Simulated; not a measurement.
Run report: AlBSi₂H₈, geometry relaxation

The run: geometry relaxation of AlBSi₂H₈, SMILES [AlH2][B]([SiH3])[SiH3]. Method and program: RKS PBE0-D4/def2-TZVP.

The geometry: PBE-D4/def2-SVP start. Figures and captions count atoms from 1; the log counts them from 0 in places.

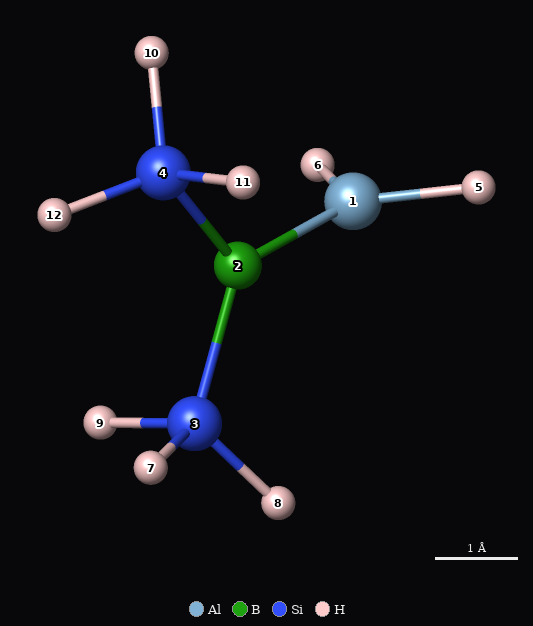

The input geometry (ball-and-stick view, seen at a tilt; atoms are numbered from 1 in the order of the input). Sticks mark near contacts.

Input
```yaml
crystal:
  periodic: [false, false, false]
  atoms:
    - {symbol: Al, position_ang: [-1.657728, 1.533962, -0.358979]}
    - {symbol: B, position_ang: [-0.137905, 0.130397, -0.026434]}
    - {symbol: Si, position_ang: [-0.075121, -1.021687, 1.614092]}
    - {symbol: Si, position_ang: [1.355099, -0.154515, -1.333963]}
    - {symbol: H, position_ang: [-2.926426, 1.158729, -1.271948]}
    - {symbol: H, position_ang: [-1.573126, 3.001583, 0.291206]}
    - {symbol: H, position_ang: [0.674058, -2.323581, 1.474013]}
    - {symbol: H, position_ang: [-1.397303, -1.306154, 2.282986]}
    - {symbol: H, position_ang: [0.722198, -0.144534, 2.561622]}
    - {symbol: H, position_ang: [1.726012, 1.015320, -2.210236]}
    - {symbol: H, position_ang: [0.746542, -1.212040, -2.235872]}
    - {symbol: H, position_ang: [2.620601, -0.732580, -0.752386]}
basis:
  gaussian: {orbitals: def2-TZVP}
hamiltonian: {xc: pbe0, dispersion: d4}
relax: {f_tol: 0.005, max_steps: 150}
```

Run on 4 threads of Arm Neoverse V1, 23 GiB of memory available, shared host.

Command:
```bash
dft run in.yaml --threads 4 --pin off --events-out ev --progress --plain --max-ram 10444MiB
```

The program's output
```
Functional definition: PBE0
  name "PBE0"
  cite "Adamo & Barone, J. Chem. Phys. 110, 6158 (1999) doi:10.1063/1.478522"
  cite "Perdew, Burke & Ernzerhof, Phys. Rev. Lett. 77, 3865 (1996) doi:10.1103/PhysRevLett.77.3865"
  parent pbe
  parameter a = 0.25
  parameter kappa = 0.804
  parameter beta = 0.06672455060314922
  exchange = (1 - a)*pbe_x(kappa = kappa, mu = beta*pi^2/3) + a*exact_x
  correlation = pbe_c(beta = beta)
1336 factors; their error is unknown
mean field evaluation 1: about -23144.9744 eV, gradient 2.1e1 eV
mean field evaluation 2: about -23145.2462 eV, gradient 1.9e1 eV
mean field evaluation 4: about -23146.5428 eV, gradient 6.6e-1 eV
mean field evaluation 8: about -23146.6217 eV, gradient 1.4e-1 eV
mean field -23146.62174715 eV, -850.6226598642 hartree, gradient 2.4e-5 eV, S^2 0.000000; 0 other end points of the search recorded, 0 dependent functions left out
the calculation of the forces begins
reference -23146.62179283 eV, -850.6226615426 hartree; 27, 27 occupied and 163, 163 virtual orbitals, 1336 factors
relax step   1: F+E_penalty+E_count = -23146.86073701 eV  Δ(F+E_penalty+E_count) = +0.000e0 eV  max|allowed force component| = 2.766e-1 eV/Å  Δτ_max = 0.0000 Å  (25 SCF iters, accepted)
these checks for a lower state are left out or cut short: starts, cluster_reference, orbital_swaps, neighbouring_geometries, increment
1336 factors; their error is unknown
mean field evaluation 16: about -23146.5629 eV, gradient 1.5e0 eV
mean field -23146.64473877 eV, -850.6235047903 hartree, gradient 1.6e-5 eV, S^2 0.000000; 0 other end points of the search recorded, 0 dependent functions left out
the calculation of the forces begins
reference -23146.64478428 eV, -850.6235064630 hartree; 27, 27 occupied and 163, 163 virtual orbitals, 1336 factors
relax step   2: F+E_penalty+E_count = -23146.88485917 eV  Δ(F+E_penalty+E_count) = -2.412e-2 eV  max|allowed force component| = 7.151e-2 eV/Å  Δτ_max = 0.0348 Å  (30 SCF iters, accepted)
these checks for a lower state are left out or cut short: starts, cluster_reference, orbital_swaps, neighbouring_geometries, increment
1336 factors; their error is unknown
mean field -23146.64600533 eV, -850.6235513358 hartree, gradient 1.6e-5 eV, S^2 0.000000; 0 other end points of the search recorded, 0 dependent functions left out
the calculation of the forces begins
reference -23146.64605084 eV, -850.6235530081 hartree; 27, 27 occupied and 163, 163 virtual orbitals, 1336 factors
relax step   3: F+E_penalty+E_count = -23146.88620342 eV  Δ(F+E_penalty+E_count) = -1.344e-3 eV  max|allowed force component| = 1.126e-2 eV/Å  Δτ_max = 0.0093 Å  (30 SCF iters, accepted)
these checks for a lower state are left out or cut short: starts, cluster_reference, orbital_swaps, neighbouring_geometries, increment
1336 factors; their error is unknown
mean field evaluation 32: about -23146.6462 eV, gradient 1.3e-1 eV
mean field -23146.64620408 eV, -850.6235586396 hartree, gradient 1.6e-5 eV, S^2 0.000000; 0 other end points of the search recorded, 0 dependent functions left out
the calculation of the forces begins
reference -23146.64624962 eV, -850.6235603133 hartree; 27, 27 occupied and 163, 163 virtual orbitals, 1336 factors
relax step   4: F+E_penalty+E_count = -23146.88634838 eV  Δ(F+E_penalty+E_count) = -1.450e-4 eV  max|allowed force component| = 2.488e-2 eV/Å  Δτ_max = 0.0412 Å  (29 SCF iters, accepted)
these checks for a lower state are left out or cut short: starts, cluster_reference, orbital_swaps, neighbouring_geometries, increment
1336 factors; their error is unknown
mean field -23146.64629931 eV, -850.6235621392 hartree, gradient 1.6e-5 eV, S^2 0.000000; 0 other end points of the search recorded, 0 dependent functions left out
the calculation of the forces begins
reference -23146.64634481 eV, -850.6235638115 hartree; 27, 27 occupied and 163, 163 virtual orbitals, 1336 factors
relax step   5: F+E_penalty+E_count = -23146.88639666 eV  Δ(F+E_penalty+E_count) = -4.829e-5 eV  max|allowed force component| = 2.397e-2 eV/Å  Δτ_max = 0.0167 Å  (30 SCF iters, accepted)
these checks for a lower state are left out or cut short: starts, cluster_reference, orbital_swaps, neighbouring_geometries, increment
1336 factors; their error is unknown
mean field -23146.64642688 eV, -850.6235668273 hartree, gradient 1.6e-5 eV, S^2 0.000000; 0 other end points of the search recorded, 0 dependent functions left out
the calculation of the forces begins
reference -23146.64647238 eV, -850.6235684996 hartree; 27, 27 occupied and 163, 163 virtual orbitals, 1336 factors
relax step   6: F+E_penalty+E_count = -23146.88657170 eV  Δ(F+E_penalty+E_count) = -1.750e-4 eV  max|allowed force component| = 5.770e-3 eV/Å  Δτ_max = 0.0084 Å  (30 SCF iters, accepted)
these checks for a lower state are left out or cut short: starts, cluster_reference, orbital_swaps, neighbouring_geometries, increment
1336 factors; their error is unknown
mean field -23146.64643816 eV, -850.6235672421 hartree, gradient 1.1e-5 eV, S^2 0.000000; 0 other end points of the search recorded, 0 dependent functions left out
the calculation of the forces begins
reference -23146.64648366 eV, -850.6235689139 hartree; 27, 27 occupied and 163, 163 virtual orbitals, 1336 factors
relax step   7: F+E_penalty+E_count = -23146.88661947 eV  Δ(F+E_penalty+E_count) = -4.777e-5 eV  max|allowed force component| = 2.891e-3 eV/Å  Δτ_max = 0.0087 Å  (24 SCF iters, accepted)
these checks for a lower state are left out or cut short: starts, cluster_reference, orbital_swaps, neighbouring_geometries, increment
1336 factors; their error is unknown
mean field -23146.64638612 eV, -850.6235653296 hartree, gradient 1.6e-5 eV, S^2 0.000000; 0 other end points of the search recorded, 0 dependent functions left out
the calculation of the forces begins
reference -23146.64643159 eV, -850.6235670003 hartree; 27, 27 occupied and 163, 163 virtual orbitals, 1336 factors
relax step   8: F+E_penalty+E_count = -23146.88664189 eV  Δ(F+E_penalty+E_count) = -2.242e-5 eV  max|allowed force component| = 4.896e-3 eV/Å  Δτ_max = 0.0162 Å  (29 SCF iters, accepted)
1336 factors; their error is unknown
mean field evaluation 64: about -23146.5686 eV, gradient 1.3e-1 eV
```

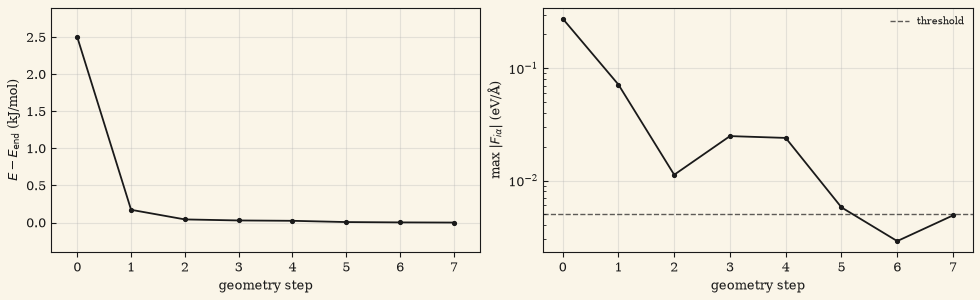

Progress of the relaxation, step by step (the first geometry is step 0 here and step 1 in the log).

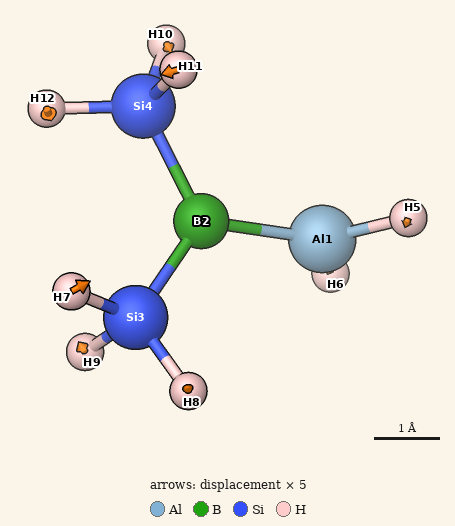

The starting structure with the displacements as orange arrows, magnified 5 times (ball-and-stick view, seen at a tilt). The two geometries are laid on each other by the best rigid fit. After 7 geometry steps the energy has fallen by 2.50 kJ/mol. Largest force component: 0.28 eV/Å at the start, 0.0049 eV/Å at the end. The largest move after the best rigid fit is that of H7, 0.071 Å. By element the largest moves are H 0.071 Å, Si 0.015 Å, B 0.007 Å, Al 0.004 Å. Among the contacts that change: Si3–H9 1.518 → 1.497 Å, Si3–H7 1.509 → 1.490 Å, Al1–H5 1.607 → 1.592 Å, B2–Si3 2.006 → 1.997 Å. (Atoms are counted from 1 in the order of the input.)

```
mean field -23146.64638612 eV, -850.6235653296 hartree, gradient 1.9e-5 eV, S^2 0.000000; 1 other end points of the search recorded, 0 dependent functions left out
the calculation of the forces begins
reference -23146.64643159 eV, -850.6235670003 hartree; 27, 27 occupied and 163, 163 virtual orbitals, 1336 factors
Total energy: -23146.88668735 eV, -850.6323962368 hartree
Atom 0 at    -1.660719     1.536411    -0.357720 Å, force     0.004350    -0.000486    -0.003599 eV/Å
Atom 1 at    -0.143379     0.132742    -0.029096 Å, force    -0.004806     0.004896    -0.000055 eV/Å
Atom 2 at    -0.072159    -1.014028     1.603986 Å, force     0.002536     0.000365     0.000105 eV/Å
Atom 3 at     1.347384    -0.163121    -1.324387 Å, force    -0.001641    -0.002070    -0.000132 eV/Å
Atom 4 at    -2.929957     1.152366    -1.237994 Å, force     0.000418     0.000343     0.002408 eV/Å
Atom 5 at    -1.550806     2.995700     0.268223 Å, force    -0.001209    -0.002318     0.000355 eV/Å
Atom 6 at     0.630671    -2.314507     1.418054 Å, force     0.000162    -0.001562     0.000504 eV/Å
Atom 7 at    -1.377898    -1.283317     2.268411 Å, force    -0.000936    -0.000265     0.000889 eV/Å
Atom 8 at     0.747483    -0.176119     2.535235 Å, force    -0.001061    -0.000412     0.000330 eV/Å
Atom 9 at     1.692666     0.994915    -2.195412 Å, force     0.000473     0.000803    -0.000890 eV/Å
Atom 10 at     0.787512    -1.239903    -2.200844 Å, force     0.000414     0.000800    -0.000152 eV/Å
Atom 11 at     2.606101    -0.676240    -0.714356 Å, force     0.001301    -0.000095     0.000236 eV/Å
Dipole moment:     0.004768    -0.005317     0.001922 e Å
```

Trajectory as extended XYZ (Å, eV, eV/Å), 8 frames, from step=1 to step=8
```
12
Properties=species:S:1:pos:R:3:forces:R:3 step=1 energy=-23146.86074
Al   -1.6577    1.5340   -0.3590   -0.1539   0.1383  -0.0302
B    -0.1379    0.1304   -0.0264    0.0967  -0.0736   0.0180
Si   -0.0751   -1.0217    1.6141    0.0796  -0.0483   0.2635
Si    1.3551   -0.1545   -1.3340    0.1048  -0.1578  -0.1914
H    -2.9264    1.1587   -1.2719    0.1663   0.0337   0.1148
H    -1.5731    3.0016    0.2912    0.0045  -0.1906  -0.0775
H     0.6741   -2.3236    1.4740   -0.1803   0.2759  -0.0073
H    -1.3973   -1.3062    2.2830    0.2766   0.0535  -0.1757
H     0.7222   -0.1445    2.5616   -0.1703  -0.1735  -0.2112
H     1.7260    1.0153   -2.2102   -0.0873  -0.2230   0.2161
H     0.7465   -1.2120   -2.2359    0.1228   0.2189   0.1882
H     2.6206   -0.7326   -0.7524   -0.2596   0.1465  -0.1074
12
Properties=species:S:1:pos:R:3:forces:R:3 step=2 energy=-23146.88486
Al   -1.6570    1.5323   -0.3564   -0.0008   0.0092  -0.0080
B    -0.1362    0.1316   -0.0264    0.0200  -0.0263   0.0039
Si   -0.0678   -1.0111    1.6106   -0.0027  -0.0046   0.0522
Si    1.3483   -0.1677   -1.3291    0.0120  -0.0074  -0.0514
H    -2.9115    1.1513   -1.2618    0.0158   0.0070   0.0195
H    -1.5638    2.9847    0.2919   -0.0041  -0.0212  -0.0114
H     0.6645   -2.3036    1.4510   -0.0339   0.0703   0.0068
H    -1.3837   -1.2993    2.2570    0.0715   0.0147  -0.0252
H     0.7210   -0.1394    2.5461   -0.0429  -0.0620  -0.0451
H     1.7113    1.0048   -2.1806   -0.0154  -0.0624   0.0354
H     0.7466   -1.2142   -2.2238    0.0469   0.0577   0.0476
H     2.6053   -0.7245   -0.7446   -0.0664   0.0251  -0.0245
12
Properties=species:S:1:pos:R:3:forces:R:3 step=3 energy=-23146.88620
Al   -1.6531    1.5312   -0.3580   -0.0045  -0.0033   0.0053
B    -0.1353    0.1289   -0.0267   -0.0049   0.0099  -0.0017
Si   -0.0703   -1.0098    1.6116    0.0086  -0.0004  -0.0016
Si    1.3464   -0.1655   -1.3312    0.0008  -0.0113   0.0052
H    -2.9099    1.1506   -1.2564   -0.0053  -0.0018  -0.0030
H    -1.5619    2.9821    0.2884    0.0046   0.0065  -0.0010
H     0.6608   -2.2974    1.4509   -0.0001  -0.0092  -0.0033
H    -1.3801   -1.2975    2.2599   -0.0071   0.0022  -0.0038
H     0.7178   -0.1479    2.5480    0.0048   0.0043   0.0025
H     1.7097    1.0013   -2.1828   -0.0040   0.0072   0.0019
H     0.7546   -1.2108   -2.2245   -0.0015  -0.0063  -0.0046
H     2.5981   -0.7204   -0.7451    0.0085   0.0023   0.0042
12
Properties=species:S:1:pos:R:3:forces:R:3 step=4 energy=-23146.88635
Al   -1.6546    1.5315   -0.3581   -0.0025  -0.0023   0.0043
B    -0.1379    0.1294   -0.0278    0.0207  -0.0178   0.0054
Si   -0.0744   -1.0154    1.6086    0.0063   0.0151  -0.0249
Si    1.3505   -0.1609   -1.3285   -0.0160  -0.0036   0.0221
H    -2.9312    1.1414   -1.2224   -0.0116  -0.0052  -0.0135
H    -1.5418    2.9943    0.2550    0.0032   0.0157   0.0090
H     0.6443   -2.3095    1.4411   -0.0001  -0.0012  -0.0045
H    -1.3846   -1.2934    2.2599   -0.0057   0.0008   0.0004
H     0.7250   -0.1617    2.5423    0.0062   0.0029   0.0118
H     1.7042    1.0053   -2.1847   -0.0020   0.0047  -0.0012
H     0.7707   -1.2171   -2.2160    0.0001  -0.0104  -0.0128
H     2.6065   -0.6990   -0.7352    0.0012   0.0013   0.0039
12
Properties=species:S:1:pos:R:3:forces:R:3 step=5 energy=-23146.88640
Al   -1.6557    1.5322   -0.3577    0.0015  -0.0017   0.0009
B    -0.1387    0.1302   -0.0278    0.0145  -0.0155   0.0047
Si   -0.0710   -1.0108    1.6113   -0.0095   0.0041  -0.0240
Si    1.3467   -0.1657   -1.3311   -0.0072   0.0154   0.0179
H    -2.9305    1.1422   -1.2252   -0.0109  -0.0033  -0.0082
H    -1.5424    2.9948    0.2570    0.0011   0.0126   0.0059
H     0.6391   -2.3081    1.4337    0.0037  -0.0075   0.0018
H    -1.3844   -1.2860    2.2574   -0.0029  -0.0022   0.0096
H     0.7323   -0.1703    2.5534    0.0036   0.0059   0.0002
H     1.6952    1.0048   -2.1837    0.0043   0.0001  -0.0090
H     0.7826   -1.2264   -2.2232   -0.0061  -0.0049  -0.0011
H     2.6038   -0.6920   -0.7300    0.0078  -0.0031   0.0013
12
Properties=species:S:1:pos:R:3:forces:R:3 step=6 energy=-23146.88657
Al   -1.6570    1.5325   -0.3570    0.0034   0.0018  -0.0050
B    -0.1389    0.1303   -0.0277    0.0027  -0.0058   0.0028
Si   -0.0723   -1.0127    1.6089    0.0006   0.0006  -0.0047
Si    1.3478   -0.1637   -1.3286   -0.0018   0.0025   0.0023
H    -2.9284    1.1443   -1.2320   -0.0018   0.0006   0.0009
H    -1.5450    2.9941    0.2625   -0.0024   0.0005   0.0021
H     0.6410   -2.3092    1.4347   -0.0008   0.0004  -0.0005
H    -1.3828   -1.2887    2.2614    0.0006   0.0006  -0.0002
H     0.7317   -0.1664    2.5461    0.0013   0.0003  -0.0007
H     1.6985    1.0027   -2.1866   -0.0005  -0.0008   0.0003
H     0.7769   -1.2246   -2.2172   -0.0002  -0.0014   0.0016
H     2.6052   -0.6936   -0.7304   -0.0012   0.0007   0.0012
12
Properties=species:S:1:pos:R:3:forces:R:3 step=7 energy=-23146.88662
Al   -1.6579    1.5341   -0.3578   -0.0013   0.0011  -0.0004
B    -0.1402    0.1310   -0.0284    0.0005  -0.0001   0.0002
Si   -0.0719   -1.0133    1.6069   -0.0008   0.0023  -0.0011
Si    1.3480   -0.1637   -1.3270   -0.0029   0.0007   0.0007
H    -2.9289    1.1483   -1.2346    0.0014  -0.0008   0.0003
H    -1.5492    2.9943    0.2660    0.0010  -0.0015   0.0005
H     0.6380   -2.3111    1.4293   -0.0005  -0.0003  -0.0010
H    -1.3808   -1.2866    2.2636    0.0001  -0.0007   0.0002
H     0.7372   -0.1693    2.5419    0.0008   0.0000  -0.0006
H     1.6969    0.9995   -2.1898    0.0007   0.0000  -0.0002
H     0.7801   -1.2300   -2.2112    0.0003  -0.0011   0.0005
H     2.6056   -0.6885   -0.7247    0.0005   0.0005   0.0008
12
Properties=species:S:1:pos:R:3:forces:R:3 step=8 energy=-23146.88664
Al   -1.6607    1.5364   -0.3577    0.0043  -0.0005  -0.0036
B    -0.1434    0.1327   -0.0291   -0.0048   0.0049  -0.0001
Si   -0.0722   -1.0140    1.6040    0.0025   0.0004   0.0001
Si    1.3474   -0.1631   -1.3244   -0.0016  -0.0021  -0.0001
H    -2.9300    1.1524   -1.2380    0.0004   0.0003   0.0024
H    -1.5508    2.9957    0.2682   -0.0012  -0.0023   0.0004
H     0.6307   -2.3145    1.4181    0.0002  -0.0016   0.0005
H    -1.3779   -1.2833    2.2684   -0.0009  -0.0003   0.0009
H     0.7475   -0.1761    2.5352   -0.0011  -0.0004   0.0003
H     1.6927    0.9949   -2.1954    0.0005   0.0008  -0.0009
H     0.7875   -1.2399   -2.2008    0.0004   0.0008  -0.0002
H     2.6061   -0.6762   -0.7144    0.0013  -0.0001   0.0002
```

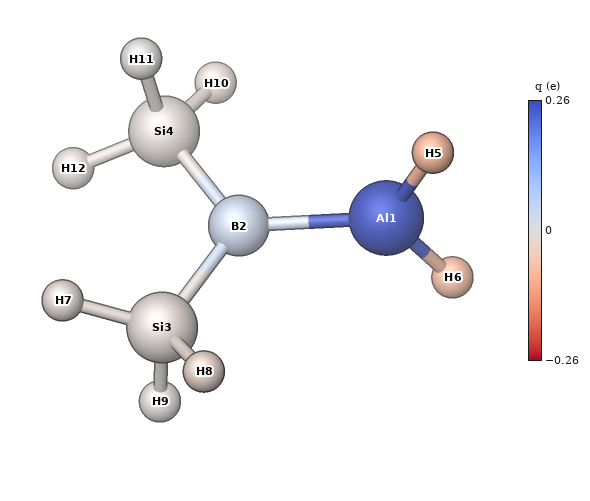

Mulliken charges, as the colour of each atom (ball-and-stick view, seen at a tilt; atoms are numbered from 1 in the order of the input). By element: Al +0.25, B +0.03, Si −0.01 and H −0.09 to −0.01 e.

Summary

| quantity | value |
| --- | --- |
| outcome | converged |
| total energy | −23146.8867 eV |
| mean-field energy | −23146.6464 eV |
| dispersion energy | −0.2403 eV |
| SCF solution under orbital rotations | stable |
| largest force (length of the vector) at the end | 0.007 eV/Å |
| dipole moment | 0.04 D |
| wall time | 27 s (CPU time 1.7 min) |
| peak memory | 0.51 GiB |
